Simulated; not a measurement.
Nudged elastic band, with input and output: GaH3BrCl

GaH3BrCl, computed with RKS PBE0-D4/def2-SVP.

Figures and captions count atoms from 1; the log counts them from 0 in places.

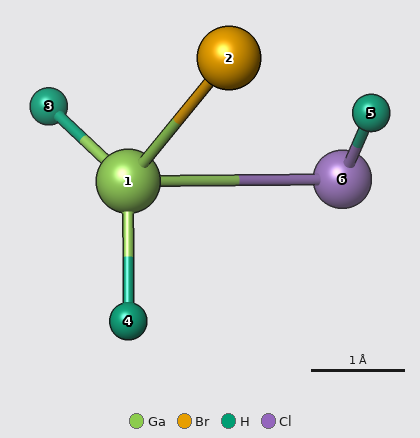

**Figure 1.** The structure as given in the input (ball-and-stick view, seen at a tilt; atoms are numbered from 1 in the order of the input). Sticks mark near contacts.

Input file:
```yaml
crystal:
  periodic: [false, false, false]
  atoms:
    - {symbol: Ga, position_ang: [-0.701483, -0.401183, 0.411473]}
    - {symbol: Br, position_ang: [-0.997532, 1.771028, -0.429801]}
    - {symbol: H, position_ang: [-1.200155, -1.517542, -0.549184]}
    - {symbol: H, position_ang: [-0.361080, -0.443770, 1.928089]}
    - {symbol: H, position_ang: [1.397241, 0.875390, -0.852786]}
    - {symbol: Cl, position_ang: [1.862909, -0.283923, -0.507891]}
basis:
  gaussian: {orbitals: def2-SVP}
hamiltonian: {xc: pbe0, dispersion: d4}
neb:
  images: 5
  climbing: true
  max_iterations: 40
  initial_path: idpp
  final_atoms:
    - {symbol: Ga, position_ang: [-0.249016, -0.805733, 0.433687]}
    - {symbol: Br, position_ang: [-0.643285, 1.864153, -0.590187]}
    - {symbol: H, position_ang: [-1.239755, -1.513868, -0.534682]}
    - {symbol: H, position_ang: [-0.401923, -0.441414, 1.938550]}
    - {symbol: H, position_ang: [0.720452, 1.632456, -0.951980]}
    - {symbol: Cl, position_ang: [1.813428, -0.735594, -0.295488]}
```

Hardware: 4 threads of Arm Neoverse V2, 23 GiB of memory available, shared host.

Launch command:
```bash
dft run in.yaml --threads 4 --pin off --events-out ev --progress --plain --max-ram 9574MiB
```

Output:
```
Functional definition: PBE0
  name "PBE0"
  cite "Adamo & Barone, J. Chem. Phys. 110, 6158 (1999) doi:10.1063/1.478522"
  cite "Perdew, Burke & Ernzerhof, Phys. Rev. Lett. 77, 3865 (1996) doi:10.1103/PhysRevLett.77.3865"
  parent pbe
  parameter a = 0.25
  parameter kappa = 0.804
  parameter beta = 0.06672455060314922
  exchange = (1 - a)*pbe_x(kappa = kappa, mu = beta*pi^2/3) + a*exact_x
  correlation = pbe_c(beta = beta)
997 factors; integrals over basis functions are off by at most 3.2e-4 eV
mean field evaluation 1: about -134958.3583 eV, gradient 2.0e1 eV
mean field evaluation 2: about -134958.3658 eV, gradient 2.4e1 eV
mean field evaluation 4: about -134959.0354 eV, gradient 2.8e-1 eV
mean field evaluation 8: about -134959.0397 eV, gradient 1.7e-2 eV
mean field -134959.03967083 eV, -4959.6532293802 hartree, gradient 4.5e-5 eV, S^2 0.000000; 0 other end points of the search recorded, 0 dependent functions left out
the calculation of the forces begins
reference -134959.03969762 eV, -4959.6532303648 hartree; 43, 43 occupied and 54, 54 virtual orbitals, 997 factors
999 factors; integrals over basis functions are off by at most 1.2e-3 eV
mean field evaluation 16: about -134958.0715 eV, gradient 2.5e1 eV
mean field -134958.92539913 eV, -4959.6490299730 hartree, gradient 5.6e-5 eV, S^2 0.000000; 0 other end points of the search recorded, 0 dependent functions left out
[... from here on the field's lines of each further geometry are left out, up to the last ...]
WARN: NEB end point (image 0): max|allowed force component| = 1.998e-1 eV/Å (the criterion of neb.relax_end_points is 1.000e-2). That is over neb.f_tol: it is no minimum, so the barrier can be far off. Relax it first
WARN: NEB end point (image 6): max|allowed force component| = 9.466e-2 eV/Å (the criterion of neb.relax_end_points is 1.000e-2). That is over neb.f_tol: it is no minimum, so the barrier can be far off. Relax it first
NEB iter   1: max|band force component| = 2.173e0 eV/Å  barrier→ = 1.2325 eV  barrier← = 1.1174 eV  Δτ_max = 0.2000 Å  (173 SCF iters)
NEB iter   2: max|band force component| = 2.154e0 eV/Å  barrier→ = 0.8245 eV  barrier← = 0.7095 eV  Δτ_max = 0.1998 Å  (143 SCF iters)
NEB iter   3: max|band force component| = 1.593e0 eV/Å  barrier→ = 0.3002 eV  barrier← = 0.1851 eV  Δτ_max = 0.2000 Å  (136 SCF iters)
NEB iter   4: max|band force component| = 4.390e0 eV/Å  barrier→ = 0.4760 eV  barrier← = 0.3610 eV  Δτ_max = 0.0994 Å  (133 SCF iters)
NEB iter   5: max|band force component| = 3.790e-1 eV/Å  barrier→ = 0.2100 eV  barrier← = 0.0949 eV  CI = image 3  Δτ_max = 0.0378 Å  (133 SCF iters)
NEB iter   6: max|band force component| = 1.709e-1 eV/Å  barrier→ = 0.1990 eV  barrier← = 0.0839 eV  CI = image 3  Δτ_max = 0.0295 Å  (124 SCF iters)
NEB iter   7: max|band force component| = 1.922e-1 eV/Å  barrier→ = 0.2022 eV  barrier← = 0.0871 eV  CI = image 3  Δτ_max = 0.0147 Å  (120 SCF iters)
NEB iter   8: max|band force component| = 1.069e-1 eV/Å  barrier→ = 0.2031 eV  barrier← = 0.0880 eV  CI = image 3  Δτ_max = 0.0218 Å  (119 SCF iters)
the calculation of the forces begins
reference -134958.93167730 eV, -4959.6492606914 hartree; 43, 43 occupied and 54, 54 virtual orbitals, 999 factors
these checks for a lower state are left out or cut short: stability, starts, cluster_reference, orbital_swaps, neighbouring_geometries, increment
999 factors; integrals over basis functions are off by at most 1.1e-3 eV
mean field evaluation 608: about -134958.9290 eV, gradient 1.3e-1 eV
mean field -134958.92908644 eV, -4959.6491654791 hartree, gradient 1.1e-6 eV, S^2 0.000000; 0 other end points of the search recorded, 0 dependent functions left out
the calculation of the forces begins
reference -134958.92911408 eV, -4959.6491664948 hartree; 43, 43 occupied and 54, 54 virtual orbitals, 999 factors
NEB iter   9: max|band force component| = 2.462e-2 eV/Å  barrier→ = 0.2049 eV  barrier← = 0.0899 eV  CI = image 3  Δτ_max = 0.0000 Å  (761 SCF iters)
```

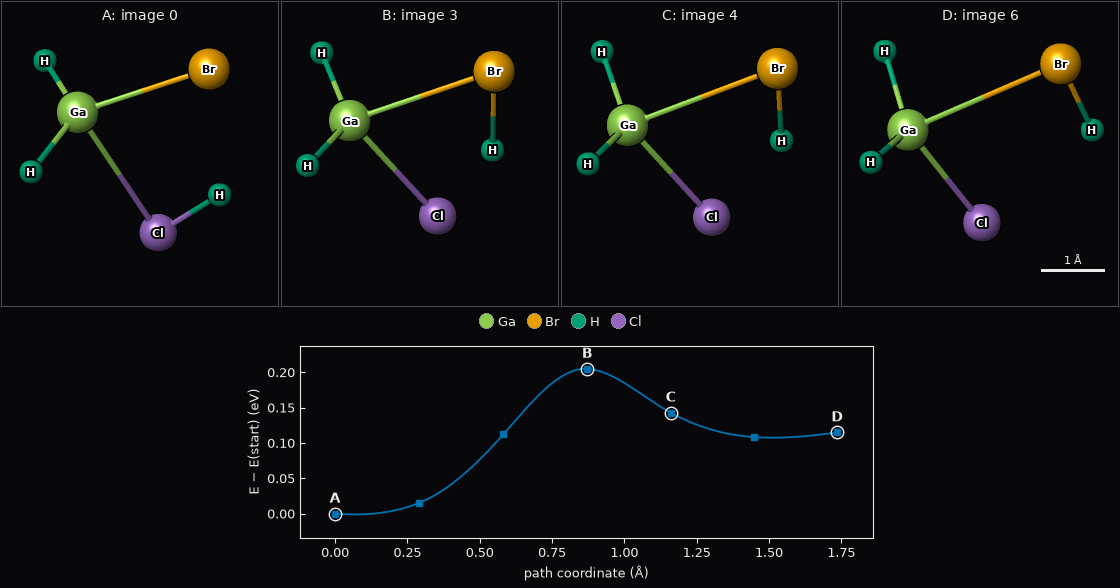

**Figure 2.** Images of the last band (counted from 0; ball-and-stick, seen at a tilt) above the energy along the path; the line is a cubic interpolation that uses the forces. The highest image is number 3, 0.205 eV above the start and 0.090 eV above the end (the climbing image); the end lies 0.115 eV above the start. The path is 1.74 Å long. The band converged in 9 iterations. The end points carry forces over 0.1 eV/Å, so they aren't fully relaxed minima and the barriers are approximate.

```
Total energy: -134958.96398177 eV, -4959.6504478586 hartree
Atom 0 at    -0.406684    -0.601442     0.398413 Å, force    -0.001173    -0.013313     0.006120 eV/Å
Atom 1 at    -0.613020     1.798140    -0.571800 Å, force     0.000307     0.005840    -0.002627 eV/Å
Atom 2 at    -1.206863    -1.509795    -0.573754 Å, force     0.001247     0.003213     0.001473 eV/Å
Atom 3 at    -0.355586    -0.420314     1.939538 Å, force    -0.000449     0.000986    -0.003505 eV/Å
Atom 4 at     0.820137     1.042373    -0.729593 Å, force    -0.011950     0.021219    -0.005215 eV/Å
Atom 5 at     1.761916    -0.308961    -0.462903 Å, force     0.012018    -0.017944     0.003753 eV/Å
Dipole moment:    -0.144084    -0.054739     0.072533 e Å
```

The last band as extended XYZ (Å, eV, eV/Å):
```
6
Properties=species:S:1:pos:R:3:forces:R:3 image=0 energy=-134959.16889
Ga   -0.7015   -0.4012    0.4115    0.0161  -0.0469   0.0150
Br   -0.9975    1.7710   -0.4298    0.0076   0.0371  -0.0187
H    -1.2002   -1.5175   -0.5492   -0.0283  -0.0186  -0.0187
H    -0.3611   -0.4438    1.9281   -0.0094   0.0056   0.0370
H     1.3972    0.8754   -0.8528   -0.0731   0.1998  -0.0618
Cl    1.8629   -0.2839   -0.5079    0.0871  -0.1771   0.0472
6
Properties=species:S:1:pos:R:3:forces:R:3 image=1 energy=-134959.15361
Ga   -0.6285   -0.4440    0.4053   -0.0634   0.0403   0.0038
Br   -0.8587    1.7639   -0.4739   -0.0846  -0.0072   0.0317
H    -1.1885   -1.5261   -0.5611    0.0022  -0.0042   0.0051
H    -0.3433   -0.4441    1.9341    0.0001  -0.0071  -0.0007
H     1.1760    0.8853   -0.7820    0.1091  -0.0228  -0.0272
Cl    1.8428   -0.2350   -0.5225    0.0366   0.0011  -0.0128
6
Properties=species:S:1:pos:R:3:forces:R:3 image=2 energy=-134959.05669
Ga   -0.5184   -0.5124    0.3977   -0.2083   0.1753  -0.0056
Br   -0.7190    1.7733   -0.5252   -0.1679  -0.0587   0.0824
H    -1.1886   -1.5228   -0.5723    0.0234  -0.0201   0.0011
H    -0.3384   -0.4346    1.9379    0.0233  -0.0204   0.0009
H     0.9825    0.9235   -0.7330    0.2716  -0.1929  -0.0086
Cl    1.7818   -0.2270   -0.5052    0.0580   0.1169  -0.0701
6
Properties=species:S:1:pos:R:3:forces:R:3 image=3 energy=-134958.96396
Ga   -0.4067   -0.6014    0.3984   -0.0012  -0.0133   0.0061
Br   -0.6130    1.7981   -0.5718    0.0003   0.0058  -0.0026
H    -1.2069   -1.5098   -0.5738    0.0012   0.0032   0.0015
H    -0.3556   -0.4203    1.9395   -0.0004   0.0010  -0.0035
H     0.8201    1.0424   -0.7296   -0.0120   0.0212  -0.0052
Cl    1.7619   -0.3090   -0.4629    0.0120  -0.0179   0.0038
6
Properties=species:S:1:pos:R:3:forces:R:3 image=4 energy=-134959.02591
Ga   -0.3217   -0.6925    0.4091    0.0675  -0.0735   0.0090
Br   -0.5928    1.8512   -0.6017    0.0128   0.0360  -0.0199
H    -1.2247   -1.4986   -0.5663   -0.0082   0.0064   0.0083
H    -0.3767   -0.4133    1.9374   -0.0125   0.0009  -0.0044
H     0.7397    1.2104   -0.7752   -0.0732   0.1431  -0.0373
Cl    1.7760   -0.4572   -0.4034    0.0137  -0.1129   0.0443
6
Properties=species:S:1:pos:R:3:forces:R:3 image=5 energy=-134959.06047
Ga   -0.2784   -0.7662    0.4264   -0.0002  -0.0063   0.0029
Br   -0.6088    1.8907   -0.6134   -0.0012   0.0039  -0.0013
H    -1.2404   -1.5072   -0.5474    0.0003  -0.0011   0.0019
H    -0.3975   -0.4283    1.9411   -0.0005  -0.0022  -0.0004
H     0.7329    1.4122   -0.8602   -0.0033   0.0206  -0.0079
Cl    1.7923   -0.6011   -0.3465    0.0049  -0.0150   0.0048
6
Properties=species:S:1:pos:R:3:forces:R:3 image=6 energy=-134959.05383
Ga   -0.2546   -0.8036    0.4345   -0.0840  -0.0229   0.0382
Br   -0.6314    1.8666   -0.5951   -0.0464   0.0339   0.0009
H    -1.2468   -1.5079   -0.5351   -0.0246  -0.0199  -0.0237
H    -0.4092   -0.4357    1.9383   -0.0034   0.0070   0.0389
H     0.7319    1.6267   -0.9531    0.0637  -0.0395  -0.0044
Cl    1.8100   -0.7462   -0.2896    0.0947   0.0414  -0.0500
```

Summary:

| quantity | value |
| --- | --- |
| outcome | converged |
| highest image above the start | 0.205 eV |
| highest image above the end | 0.090 eV |
| dipole moment (one image of the band) | 0.82 D |
| wall time | 80 s (CPU time 4.7 min) |
| peak memory | 0.41 GiB |
